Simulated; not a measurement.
## Pt_Mg in MgO (Fm-3m), charge 0

How does the lattice of MgO (Fm-3m) respond to Pt_Mg at charge 0, and which states lie at the filling edge? The model is a cell of 54 host atoms with 1 Mg taken out and 1 Pt put in.

Program: an electronic-structure code. Level of theory: plane-wave PAW DFT, r2SCAN; relaxation and single points of a defect supercell. Results are calculated unless marked as measured.

**1. Starting point**

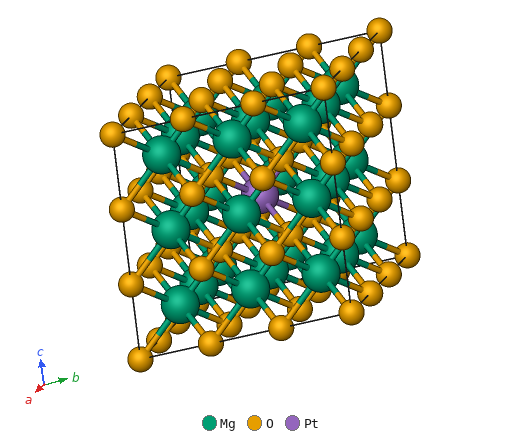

Start, viewed slightly off an axis; magnesium teal, oxygen orange, platinum purple. Bonds to atoms that aren't drawn are left out. Some periodic images of atoms are drawn too.

The cell holds 54 atoms: 26 Mg, 27 O and 1 Pt. Cell: a = 8.925 Å, b = 8.925 Å, c = 8.925 Å, α = 60.0°, β = 60.0°, γ = 60.0°. It derives from MgO (space group Fm-3m). Nearest the centre at fractional (0.667, 0.667, 0.333): Pt51 at 0.00 Å, O28 at 2.10 Å, O44 at 2.10 Å, O32 at 2.10 Å, O34 at 2.10 Å, O46 at 2.10 Å, O50 at 2.10 Å, Mg9 at 2.98 Å.

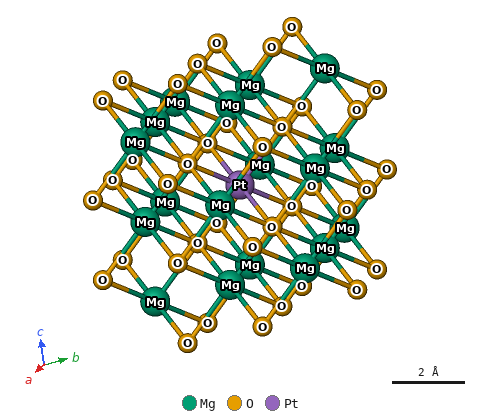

The atoms within 5 Å of the centre.

The host's dielectric constants go in as inputs: 3.24 for the electrons alone, 10.37 with the ions, from a response run on this crystal (DFPT, PBEsol) at that run's own cell.

The cell's shortest repeat is 8.9 Å.

Spin is on, and the cell's moment is fixed at 2 μB.

**2. Geometry, r2SCAN**

Random displacements of about 0.05 Å break the site symmetry at the start, so that the relaxation can reach a distorted minimum if there is one. Forces are taken at one point at (¼, ¼, ¼). The moment is locked at 2 μB to get this spin state; other moments, where tried, are runs of their own.

The input, q0_M2.relax/input.yaml:

```yaml
crystal:
  lattice:
    - [0.0, 6.31124291, 6.31124291]
    - [6.31124291, 0.0, 6.31124291]
    - [6.31124291, 6.31124291, 0.0]
  atoms:
    - { symbol: Mg, position: [0.0, 0.0, 0.0] }
    - { symbol: O, position: [0.16666667, 0.16666667, 0.16666667] }
    - { symbol: Mg, position: [0.0, 0.0, 0.33333333] }
    - { symbol: O, position: [0.16666667, 0.16666667, 0.5] }
    - { symbol: Mg, position: [0.0, 0.0, 0.66666667] }
    - { symbol: O, position: [0.16666667, 0.16666667, 0.83333333] }
    - { symbol: Mg, position: [0.0, 0.33333333, 0.0] }
    - { symbol: O, position: [0.16666667, 0.5, 0.16666667] }
    - { symbol: Mg, position: [0.0, 0.33333333, 0.33333333] }
    - { symbol: O, position: [0.16666667, 0.5, 0.5] }
    - { symbol: Mg, position: [0.0, 0.33333333, 0.66666667] }
    - { symbol: O, position: [0.16666667, 0.5, 0.83333333] }
    - { symbol: Mg, position: [0.0, 0.66666667, 0.0] }
    - { symbol: O, position: [0.16666667, 0.83333333, 0.16666667] }
    - { symbol: Mg, position: [0.0, 0.66666667, 0.33333333] }
    - { symbol: O, position: [0.16666667, 0.83333333, 0.5] }
    - { symbol: Mg, position: [0.0, 0.66666667, 0.66666667] }
    - { symbol: O, position: [0.16666667, 0.83333333, 0.83333333] }
    - { symbol: Mg, position: [0.33333333, 0.0, 0.0] }
    - { symbol: O, position: [0.5, 0.16666667, 0.16666667] }
    - { symbol: Mg, position: [0.33333333, 0.0, 0.33333333] }
    - { symbol: O, position: [0.5, 0.16666667, 0.5] }
    - { symbol: Mg, position: [0.33333333, 0.0, 0.66666667] }
    - { symbol: O, position: [0.5, 0.16666667, 0.83333333] }
    - { symbol: Mg, position: [0.33333333, 0.33333333, 0.0] }
    - { symbol: O, position: [0.5, 0.5, 0.16666667] }
    - { symbol: Mg, position: [0.33333333, 0.33333333, 0.33333333] }
    - { symbol: O, position: [0.5, 0.5, 0.5] }
    - { symbol: Mg, position: [0.33333333, 0.33333333, 0.66666667] }
    - { symbol: O, position: [0.5, 0.5, 0.83333333] }
    - { symbol: Mg, position: [0.33333333, 0.66666667, 0.0] }
    - { symbol: O, position: [0.5, 0.83333333, 0.16666667] }
    - { symbol: Mg, position: [0.33333333, 0.66666667, 0.33333333] }
    - { symbol: O, position: [0.5, 0.83333333, 0.5] }
    - { symbol: Mg, position: [0.33333333, 0.66666667, 0.66666667] }
    - { symbol: O, position: [0.5, 0.83333333, 0.83333333] }
    - { symbol: Mg, position: [0.66666667, 0.0, 0.0] }
    - { symbol: O, position: [0.83333333, 0.16666667, 0.16666667] }
    - { symbol: Mg, position: [0.66666667, 0.0, 0.33333333] }
    - { symbol: O, position: [0.83333333, 0.16666667, 0.5] }
    - { symbol: Mg, position: [0.66666667, 0.0, 0.66666667] }
    - { symbol: O, position: [0.83333333, 0.16666667, 0.83333333] }
    - { symbol: Mg, position: [0.66666667, 0.33333333, 0.0] }
    - { symbol: O, position: [0.83333333, 0.5, 0.16666667] }
    - { symbol: Mg, position: [0.66666667, 0.33333333, 0.33333333] }
    - { symbol: O, position: [0.83333333, 0.5, 0.5] }
    - { symbol: Mg, position: [0.66666667, 0.33333333, 0.66666667] }
    - { symbol: O, position: [0.83333333, 0.5, 0.83333333] }
    - { symbol: Mg, position: [0.66666667, 0.66666667, 0.0] }
    - { symbol: O, position: [0.83333333, 0.83333333, 0.16666667] }
    - { symbol: Pt, position: [0.66666667, 0.66666667, 0.33333333] }
    - { symbol: O, position: [0.83333333, 0.83333333, 0.5] }
    - { symbol: Mg, position: [0.66666667, 0.66666667, 0.66666667] }
    - { symbol: O, position: [0.83333333, 0.83333333, 0.83333333] }
  host:
    repeats: [3, 3, 3]
    atoms:
      - { symbol: Mg, position: [0.0, 0.0, 0.0] }
      - { symbol: O, position: [0.5, 0.5, 0.5] }
basis:
  ecutwfc: 500
  xc_grid: 2
hamiltonian:
  xc: r2scan
  pseudopotentials: { kind: paw, paw: { folder: soft_1 } }
kpoints:
  mp_grid: { grid: [1, 1, 1], shift: [0.25, 0.25, 0.25] }
magnetization:
  spin_polarized: true
  initial_magnetization: 2
  spin_locking: { lock_magnetization: hard }
scf:
  occupations: { method: fixed }
  max_iter: 100
output:
  forces: true
  charged_corrections:
    epsilon: 3.24
    static_epsilon: 10.37
    defect_position: [0.666667, 0.666667, 0.333333]
relax:
  f_tol: 0.02
  max_steps: 80
  random_displacement: { amplitude: 0.05, seed: 7003 }
checkpoint:
  write: "../q0_M2.relax.run"
  compress: false
  write_wavefunctions: true
  write_every: 100000
```

Run with:

```console
$ dft run input.yaml --threads 4 --pin off --max-ram 7536MiB --backend cpu --events-out ev --progress --plain --runs-dir out
```

Numbers of over 12 decimals in the logs are rounded to 6 here.

Output:

```text
[... repeated set-up lines and file paths are left out, and long positions are rounded to six places ...]
Warning: This run holds its total moment fixed (magnetization.spin_locking.lock_magnetization: hard) and mixes its density by anderson or broyden (scf.mixing.algorithm, typed or taken by auto). [...]
Engine: dft, aarch64-unknown-linux-gnu
Pseudopotentials: kind: paw
Pseudopotential: Mg, paw, valence charge 10, recommended cutoff 500 eV (meta_gga), soft_1/Mg.paw
Pseudopotential: O, paw, valence charge 6, recommended cutoff 500 eV (meta_gga), soft_1/O.paw
Pseudopotential: Pt, paw, valence charge 18, recommended cutoff 500 eV (meta_gga), soft_1/Pt.paw
Functional definition: r2SCAN
  parameter k0 = 0.174
  parameter k1 = 0.065
  parameter a1 = 4.9479
  exchange = r2scan_x(k0 = k0, k1 = k1, a1 = a1)
  correlation = r2scan_c
Crystal: 54 atoms, lattice volume = 502.776 Å³
Basis set: ecut = 500 eV, 12675 PW (Γ), exchange–correlation on 144×144×144 points (8 copies of the dense FFT grid, shifted against one another)
Bands: 275, of which v1, the nominal top of the filled ones, is band 220 counted from 1 (219 counted from 0)
Symmetry: 1 space group operations
k-points: 1
Non-local potential: Mg, projectors of the file, l = 0: 3, l = 1: 2, l = 2: 1
Non-local potential: O, projectors of the file, l = 0: 2, l = 1: 2, l = 2: 1
Non-local potential: Pt, projectors of the file, l = 0: 3, l = 1: 2, l = 2: 2, l = 3: 1
PAW form: soft (Blöchl's): semilocal exchange-correlation on the pseudo side does not see the compensation charge
PAW frozen core: Mg, regenerated for the run's functional (the file was generated under x = pbe(κ = 0.804, μ = 0.219515), c = pbe(β = 0.066725))
PAW frozen core: O, regenerated for the run's functional (the file was generated under x = pbe(κ = 0.804, μ = 0.219515), c = pbe(β = 0.066725))
PAW frozen core: Pt, regenerated for the run's functional (the file was generated under x = pbe(κ = 0.804, μ = 0.219515), c = pbe(β = 0.066725))
PAW one-centre angular grid: Mg, 302 points (default); XC on 224 Gauss nodes
PAW one-centre angular grid: O, 302 points (default); XC on 160 Gauss nodes
PAW one-centre angular grid: Pt, 590 points (default); XC on 160 Gauss nodes
Initial density: superposition of atomic densities (chi_scale 0.1, normalization cell, long waves kept (reshape's long-wave potential 0.25 eV rms))
Starting moments: Σ|m| = 2 μB on 54 of 54 sites
Initial wavefunctions: pseudopotential atomic-orbital guess
Functional: x = r2scan, c = r2scan; τ floored in thin density (d = 2e-4 eV/Å³)
SCF iter   1: F=—  HF=-78048.691243 eV  |F-HF|=—  |Δ(HF+E_count)|=         —  Δρ=5.07e-2 (↑3.92e-2 ↓5.07e-2)  dr2=4.07e1  dr2_τ=7.59e-1  dr2_m=4.33e-1  M=2.000 μB ∫|m|=2.001 μB  β_m=1.20  ethr=3.10e-3  ⟨swp⟩=5.0  Hψ=1582  notcnv=0  defer=104
preconditioner: auto → Resta (q_TF=auto, 2.668 Å⁻¹)  ε∞=3.8  [insulator: Δε(μ)=0.193 eV  Ē_g=12.915 eV  n_scr=168 (ndim 8)  ℏωp=21.6 eV  f_vac=0.000  ε∞_Penn≈3.8]
spin=Collinear: Resta preconditioning applied to the charge; magnetization (m = ρ↑ − ρ↓) channel mixes plain (no charge-response kernel on spin).
SCF iter   2: F=—  HF=-78050.927408 eV  |F-HF|=—  |Δ(HF+E_count)|=    2.24e0  Δρ=3.10e-2 (↑3.10e-2 ↓2.93e-2)  dr2=1.00e1  dr2_τ=3.26e-1  dr2_m=4.14e-1  M=2.000 μB ∫|m|=2.166 μB  β_m=1.20  ethr=3.10e-3  ⟨swp⟩=2.5  Hψ=1010  notcnv=0  defer=105  κ⁻¹=1.0e0(r=1)
SCF iter   3: F=—  HF=-78053.243396 eV  |F-HF|=—  |Δ(HF+E_count)|=    2.32e0  Δρ=1.95e-2 (↑1.89e-2 ↓1.95e-2)  dr2=4.71e0  dr2_τ=5.83e-2  dr2_m=3.36e-2  M=2.000 μB ∫|m|=2.260 μB  β_m=1.20  ethr=2.28e-3  ⟨swp⟩=2.0  Hψ=1035  notcnv=0  defer=105  κ⁻¹=9.3e-2(r=2)
SCF iter   4: F=—  HF=-78055.493176 eV  |F-HF|=—  |Δ(HF+E_count)|=    2.25e0  Δρ=7.90e-3 (↑7.79e-3 ↓7.90e-3)  dr2=8.20e-1  dr2_τ=1.88e-2  dr2_m=6.99e-3  M=2.000 μB ∫|m|=2.216 μB  β_m=1.20  ethr=1.07e-3  ⟨swp⟩=3.0  Hψ=980  notcnv=0  defer=105  κ⁻¹=2.8e-2(r=3)
SCF iter   5: F=—  HF=-78056.160892 eV  |F-HF|=—  |Δ(HF+E_count)|=   6.68e-1  Δρ=3.40e-3 (↑3.40e-3 ↓3.27e-3)  dr2=9.94e-2  dr2_τ=1.91e-3  dr2_m=4.29e-4  M=2.000 μB ∫|m|=2.187 μB  β_m=1.20  ethr=1.86e-4  ⟨swp⟩=2.5  Hψ=898  notcnv=0  defer=106  κ⁻¹=1.8e-3(r=4)
SCF iter   6: F=—  HF=-78056.194408 eV  |F-HF|=—  |Δ(HF+E_count)|=   3.35e-2  Δρ=1.70e-3 (↑1.65e-3 ↓1.70e-3)  dr2=2.54e-2  dr2_τ=4.81e-4  dr2_m=7.63e-4  M=2.000 μB ∫|m|=2.187 μB  β_m=1.20  ethr=2.26e-5  ⟨swp⟩=2.0  Hψ=1032  notcnv=0  defer=106  κ⁻¹=7.0e-4(r=5)
SCF iter   7: F=—  HF=-78056.211732 eV  |F-HF|=—  |Δ(HF+E_count)|=   1.73e-2  Δρ=5.10e-4 (↑5.10e-4 ↓4.77e-4)  dr2=2.43e-3  dr2_τ=6.50e-5  dr2_m=4.34e-5  M=2.000 μB ∫|m|=2.189 μB  β_m=1.20  ethr=5.76e-6  ⟨swp⟩=2.0  Hψ=896  notcnv=0  defer=106  κ⁻¹=7.1e-5(r=6)
SCF iter   8: F=—  HF=-78056.215613 eV  |F-HF|=—  |Δ(HF+E_count)|=   3.88e-3  Δρ=2.76e-4 (↑2.76e-4 ↓2.68e-4)  dr2=5.81e-4  dr2_τ=2.15e-5  dr2_m=6.72e-6  M=2.000 μB ∫|m|=2.188 μB  β_m=1.20  ethr=5.53e-7  ⟨swp⟩=2.0  Hψ=870  notcnv=0  defer=106  κ⁻¹=1.8e-5(r=7)
SCF iter   9: F=—  HF=-78056.216855 eV  |F-HF|=—  |Δ(HF+E_count)|=   1.24e-3  Δρ=1.19e-4 (↑1.19e-4 ↓1.17e-4)  dr2=1.10e-4  dr2_τ=4.12e-6  dr2_m=8.02e-7  M=2.000 μB ∫|m|=2.188 μB  β_m=1.20  ethr=1.32e-7  ⟨swp⟩=2.0  Hψ=895  notcnv=0  defer=106  κ⁻¹=1.6e-6(r=8)
SCF iter  10: F=—  HF=-78056.217036 eV  |F-HF|=—  |Δ(HF+E_count)|=   1.81e-4  Δρ=4.00e-5 (↑3.89e-5 ↓4.00e-5)  dr2=1.31e-5  dr2_τ=4.63e-7  dr2_m=3.72e-7  M=2.000 μB ∫|m|=2.188 μB  β_m=1.20  ethr=2.49e-8  ⟨swp⟩=2.0  Hψ=891  notcnv=0  defer=106  κ⁻¹=3.2e-6(r=8)
SCF iter  11: F=—  HF=-78056.217054 eV  |F-HF|=—  |Δ(HF+E_count)|=   1.79e-5  Δρ=2.02e-5 (↑2.02e-5 ↓2.01e-5)  dr2=3.25e-6  dr2_τ=1.09e-7  dr2_m=1.65e-8  M=2.000 μB ∫|m|=2.188 μB  β_m=1.20  ethr=2.27e-9  ⟨swp⟩=3.0  Hψ=1437  notcnv=0  κ⁻¹=6.2e-7(r=8)
SCF iter  12: F=-78056.217062 eV  HF=-78056.217061 eV  |F-HF|=1.02e-6  |Δ(HF+E_count)|=   6.72e-6  Δρ=8.03e-6 (↑7.88e-6 ↓8.03e-6)  dr2=4.92e-7  dr2_τ=1.96e-8  dr2_m=9.01e-9  M=2.000 μB ∫|m|=2.188 μB  ethr=7.39e-10  ⟨swp⟩=3.0  Hψ=1411  notcnv=0
SCF 1 converged in 12 iterations: F = -78056.217062 eV  dr2 = 4.92e-7
  greatest PAW one-centre occupation: 1.001 electrons in one spin orbital (limit 2), on the Pt atom at site 50 (counted from 0), in its partial waves of l = 1
relax step   1: F+E_penalty+E_count = -78056.21706171 eV  Δ(F+E_penalty+E_count) = +0.000e0 eV  max|allowed force component| = 4.320e0 eV/Å  Δτ_max = 0.0000 Å  (12 SCF iters, dr2 threshold 1.00e-5 eV, accepted)
[... the SCF cycles and remarks between the steps are left out from here to the last step ...]
relax step   2: F+E_penalty+E_count = -78057.57625406 eV  Δ(F+E_penalty+E_count) = -1.359e0 eV  max|allowed force component| = 1.040e0 eV/Å  Δτ_max = 0.1263 Å  (7 SCF iters, dr2 threshold 1.00e-4 eV, accepted)
relax step   3: F+E_penalty+E_count = -78057.93730570 eV  Δ(F+E_penalty+E_count) = -3.611e-1 eV  max|allowed force component| = 2.376e-2 eV/Å  Δτ_max = 0.0613 Å  (7 SCF iters, dr2 threshold 6.76e-5 eV, accepted)
relax step   4: F+E_penalty+E_count = -78057.93730777 eV  Δ(F+E_penalty+E_count) = -2.063e-6 eV  max|allowed force component| = 2.345e-2 eV/Å  Δτ_max = 0.0000 Å  (5 SCF iters, accepted)
relax step   5: F+E_penalty+E_count = -78057.93651024 eV  Δ(F+E_penalty+E_count) = +7.975e-4 eV  max|allowed force component| = 4.168e-2 eV/Å  Δτ_max = 0.0059 Å  (7 SCF iters, rejected (line search))
SCF iter   1: F=—  HF=-78057.936796 eV  |F-HF|=—  |Δ(HF+E_count)|=         —  Δρ=1.66e-4 (↑1.24e-4 ↓1.66e-4)  dr2=2.96e-4  dr2_τ=1.00e-3  dr2_m=1.73e-5  M=2.000 μB ∫|m|=2.221 μB  β_m=1.20  ethr=6.92e-7  ⟨swp⟩=4.0  Hψ=988  notcnv=0  defer=106
SCF iter   2: F=—  HF=-78057.936835 eV  |F-HF|=—  |Δ(HF+E_count)|=   3.94e-5  Δρ=9.85e-5 (↑9.84e-5 ↓9.85e-5)  dr2=1.67e-4  dr2_τ=2.18e-6  dr2_m=1.24e-7  M=2.000 μB ∫|m|=2.221 μB  β_m=1.20  ethr=6.72e-8  ⟨swp⟩=2.0  Hψ=815  notcnv=0  defer=106  κ⁻¹=1.0e0(r=1)
SCF iter   3: F=—  HF=-78057.936827 eV  |F-HF|=—  |Δ(HF+E_count)|=   8.36e-6  Δρ=5.75e-5 (↑5.67e-5 ↓5.75e-5)  dr2=5.71e-5  dr2_τ=7.80e-7  dr2_m=7.39e-8  M=2.000 μB ∫|m|=2.221 μB  β_m=1.20  ethr=3.79e-8  ⟨swp⟩=2.0  Hψ=460  notcnv=0  defer=97  κ⁻¹=2.8e-2(r=2)
SCF iter   4: F=—  HF=-78057.937444 eV  |F-HF|=—  |Δ(HF+E_count)|=   6.17e-4  Δρ=1.27e-5 (↑1.15e-5 ↓1.27e-5)  dr2=1.57e-6  dr2_τ=2.95e-8  dr2_m=3.66e-8  M=2.000 μB ∫|m|=2.221 μB  β_m=1.20  ethr=1.30e-8  ⟨swp⟩=2.0  Hψ=862  notcnv=0  defer=97  κ⁻¹=8.2e-4(r=3)
SCF iter   5: F=—  HF=-78057.937445 eV  |F-HF|=—  |Δ(HF+E_count)|=   4.72e-7  Δρ=8.67e-6 (↑8.67e-6 ↓8.00e-6)  dr2=6.79e-7  dr2_τ=1.40e-8  dr2_m=3.54e-9  M=2.000 μB ∫|m|=2.221 μB  β_m=1.20  ethr=3.56e-10  ⟨swp⟩=2.0  Hψ=458  notcnv=0  defer=97  κ⁻¹=2.3e-4(r=4)
SCF iter   6: F=—  HF=-78057.937445 eV  |F-HF|=—  |Δ(HF+E_count)|=   2.92e-7  Δρ=3.44e-6 (↑3.09e-6 ↓3.44e-6)  dr2=1.04e-7  dr2_τ=2.67e-9  dr2_m=1.72e-9  M=2.000 μB ∫|m|=2.221 μB  β_m=1.20  ethr=1.54e-10  ⟨swp⟩=2.0  Hψ=828  notcnv=0  defer=97  κ⁻¹=3.5e-5(r=5)
SCF iter   7: F=-78057.937445 eV  HF=-78057.937445 eV  |F-HF|=1.24e-8  |Δ(HF+E_count)|=   4.37e-8  Δρ=1.41e-6 (↑1.41e-6 ↓1.29e-6)  dr2=2.03e-8  dr2_τ=6.83e-10  dr2_m=2.60e-10  M=2.000 μB ∫|m|=2.221 μB  ethr=2.27e-11  ⟨swp⟩=3.0  Hψ=1437  notcnv=0
SCF 6 converged in 7 iterations: F = -78057.937445 eV  dr2 = 2.03e-8
relax step   6: F+E_penalty+E_count = -78057.93744495 eV  Δ(F+E_penalty+E_count) = -1.372e-4 eV  max|allowed force component| = 3.509e-3 eV/Å  Δτ_max = 0.0015 Å  (7 SCF iters, accepted)
NSCF: frozen V_eff on 1 k-points
the band table was solved once a step of the walk had ended and its energy, with any forces and stress, was formed, with the checks that follow a solve (2264 applications of the Hamiltonian). They found nothing against the state; [...]
iter 1 solved again at ethr=4.59e-12 eV; its pass at ethr=3.10e-3 eV (dr2=2.02e-8 eV) is discarded
SCF iter   1: F=—  HF=-78057.937445 eV  |F-HF|=—  |Δ(HF+E_count)|=         —  Δρ=1.41e-6 (↑1.41e-6 ↓1.29e-6)  dr2=2.03e-8  dr2_τ=6.83e-10  dr2_m=2.60e-10  M=2.000 μB ∫|m|=2.221 μB  β_m=1.20  ethr=4.59e-12  ⟨swp⟩=1.0  Hψ=1532  notcnv=0
SCF iter   2: F=-78057.937445 eV  HF=-78057.937445 eV  |F-HF|=7.81e-9  |Δ(HF+E_count)|=   6.68e-9  Δρ=9.97e-7 (↑9.64e-7 ↓9.97e-7)  dr2=1.13e-8  dr2_τ=3.00e-10  dr2_m=1.29e-11  M=2.000 μB ∫|m|=2.221 μB  ethr=4.59e-12  ⟨swp⟩=2.0  Hψ=998  notcnv=0
SCF 7 converged in 2 iterations: F = -78057.937445 eV  dr2 = 1.13e-8
NSCF: frozen V_eff on 1 k-points
the band table was solved once a step of the walk had ended and its energy, with any forces and stress, was formed, with the checks that follow a solve (1589 applications of the Hamiltonian). They found nothing against the state; [...]
SCF converged after 2 iterations
Stability not checked: this state was not tested for a lower state beside it, because the mixer in use, unlike msr1, does not test its closes by its own steps (another_mixer; see scf.mixing.algorithm and scf.lower_state_search)
Magnetization: 2.0000 μB (221.0000 up, 219.0000 down)
Absolute magnetization: 2.2175 μB (∫|ρ↑−ρ↓|, with the PAW one-centre terms)
Spin contamination: 0.0043 ħ² per cell (⟨S²⟩ above its minimum at these occupations)
Per-site moments (μB) at R_I (Å): [(0.0029281, 0.825950), (0.00374956, 0.865375), (-4.199628388239783e-5, 0.866655), [... 51 left out ...]
Free energy (F): -78057.937445 eV
Harris-Foulkes:  -78057.937445 eV  (|F-HF|=7.81e-9)
Internal energy: -78057.937445 eV  (E = F + TS)
E sigma→0 (E₀):  -78057.937445 eV
Fermi energy:    10.598478 (↑ 10.598478, ↓ 8.987479) eV
--- Per-component energies (eV) ---
  E_band       = -8302.922505
  E_kinetic    = 7137.764010
  E_local      = -45956.927010  (includes V_loc(G=0)·N_el)
  E_nonlocal   = 6674.897564
  E_hartree    = 15368.741984
  E_xc         = -2859.288992
  E_vxc        = -4100.473682  (∫ρ·V_xc dr)
  E_paw        = -21875.526231  (= ΣΔE_a)
  E_vpaw       = -3057.585755  (= ΣTr[D̂ρ^β])
  E_aug_tail   = 0.008604  (compensation charges beyond the density's cutoff)
  E_vtau       = 261.911180  (kinetic-family band-sum trace: ∫τ·v_τ [+ j·A + Jᵃ·Aᵃ] dr)
  E_ewald      = -36545.831936
  E_core_change = -1.775437  (= ΣΔE_core)
  E_smearing   = -0.000000  (= −TS)
  E_closure    = -0.000000  (closes the sum)
  Σ components = -78057.937445   (vs F -78057.937445, Δ=0.00e0)
--- Forces (eV/Å), atoms counted from 1 ---
  atom   1  Mg     0.00077901    -0.00108154     0.00159987
  atom   2  O     -0.00107065    -0.00090106    -0.00086236
  [... 25 atoms left out ...]
  atom  28  O     -0.00040260     0.00034135     0.00213760
  [... 3 atoms left out ...]
  atom  32  O     -0.00055439     0.00094952    -0.00149847
  [... 1 atom left out ...]
  atom  34  O     -0.00169693     0.00007475    -0.00104432
  atom  35  Mg     0.00149201    -0.00107997    -0.00133384
  [... 8 atoms left out ...]
  atom  44  O      0.00036491     0.00010310    -0.00113152
  [... 1 atom left out ...]
  atom  46  O     -0.00049888    -0.00181135    -0.00054362
  atom  47  Mg    -0.00021168     0.00032557    -0.00094454
  [... 2 atoms left out ...]
  atom  50  O     -0.00095764     0.00019914    -0.00210394
  atom  51  Pt     0.00074497    -0.00029693    -0.00176156
  [... 1 atom left out ...]
  atom  53  Mg     0.00100161    -0.00011032    -0.00121110
  [... 1 atom left out ...]
  max |Σ_I F_I| component: 3.92e-2 eV/Å
--- Band table (eV) ---
  k-point 0 ↑: bands = ["-90.2103", "-66.7962", "-66.7945", "-66.7940", [... 267 left out ...] "21.7234", "21.7860", "21.8794", "21.9241"]
  k-point 0 ↓: bands = ["-89.1556", "-66.7966", "-66.7949", "-66.7945", [... 267 left out ...] "21.7512", "21.8137", "21.8954", "21.9415"]
--- Relaxed structure (6 steps of the walk, 5 accepted, 0 SCFs on fresh bases) ---
  F+E_penalty+E_count = -78057.93744495 eV   max|allowed force component| = 3.509e-3 eV/Å
  atoms:
    - { symbol: Mg, position: [0.001165, 0.001628, -0.001652] }
    - { symbol: O, position: [0.165899, 0.166383, 0.166800] }
    [... 25 atoms left out ...]
    - { symbol: O, position: [0.489304, 0.489803, 0.510077] }
    [... 3 atoms left out ...]
    - { symbol: O, position: [0.489317, 0.842868, 0.157009] }
    [... 1 atom left out ...]
    - { symbol: O, position: [0.489437, 0.842997, 0.510203] }
    - { symbol: Mg, position: [0.331514, 0.666390, 0.668002] }
    [... 8 atoms left out ...]
    - { symbol: O, position: [0.842376, 0.489800, 0.157002] }
    [... 1 atom left out ...]
    - { symbol: O, position: [0.842512, 0.489912, 0.510226] }
    - { symbol: Mg, position: [0.665915, 0.331984, 0.668017] }
    [... 2 atoms left out ...]
    - { symbol: O, position: [0.842510, 0.843023, 0.157122] }
    - { symbol: Pt, position: [0.665944, 0.666397, 0.333594] }
    [... 1 atom left out ...]
    - { symbol: Mg, position: [0.665918, 0.666383, 0.667985] }
    [... 1 atom left out ...]
```

The job ended after 2.6 min (4 threads of Arm Neoverse V1, shared host; peak memory 2.5 GiB; 10 min of CPU time).

(Continued in part 2 of 2.)

[Logs are printed without paths, hosts, clocks, repeated set-up lines and the standing remarks that a program may print on its own settings, such as how far it seeks lower states.]

[Hosts, paths, dates, database ids (printed as entryN), source tags and the programs' standing remarks are cut or masked in the printed files.]

[A defect's name tells the site on which it was built; relaxed atoms can leave that site.]

[For some hosts the program warned that the k-mesh of the response run may be too coarse for force constants and the static dielectric constant; such warnings are not shown here.]
